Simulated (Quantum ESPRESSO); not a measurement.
# How the atoms of KZnF₃ vibrate

KZnF₃, cubic, space group Pm3̄m (No. 221). The arrows show how the atoms move in two of the vibrations at the zone centre; half a period later all arrows turn round. Modes computed with LDA in Quantum ESPRESSO (a plane-wave cutoff of 1143 eV and 6 × 6 × 6 k-points), at the computed lattice constants.

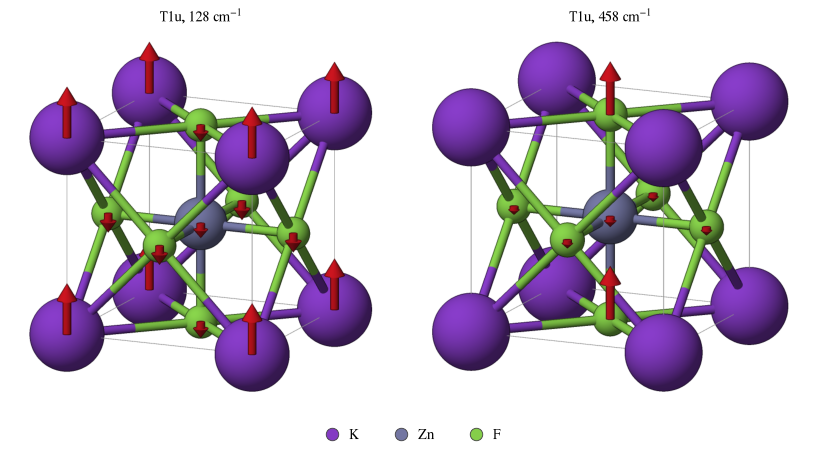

The T1u mode at 128 cm⁻¹ is threefold, so the motion can also point elsewhere; in it K has 76 % of the kinetic energy. It absorbs infrared light. The T1u mode at 458 cm⁻¹ is threefold, so the motion can also point elsewhere; in it the K atom stays at rest and the Zn atom and the F atoms move. It absorbs infrared light. For polar vibrations these are the transverse frequencies; the longitudinal partner, which the crystal's own electric field lifts, lies higher.

Measured cost of this study's runs, whether or not they are used above (LDA, KZnF3, 5 atoms, k-mesh 6×6×6, cutoff 84 Ry), on shared hosts:

| program | run | hardware | wall time |
| --- | --- | --- | --- |
| Quantum ESPRESSO's pw.x | SCF | 8 MPI ranks of Arm Neoverse V2 | 9.1 s |
| Quantum ESPRESSO's ph.x | phonons by linear response | 8 MPI ranks of Arm Neoverse V2 | 7.4 min |
| Quantum ESPRESSO's dynmat.x | zone-centre modes, IR and Raman | 1 thread of Arm Neoverse V2 | 0.47 s |

Each time is that of one step. Some steps read the files of earlier runs, which need not all be listed here.

[This study's Quantum ESPRESSO runs used version 7.5.]
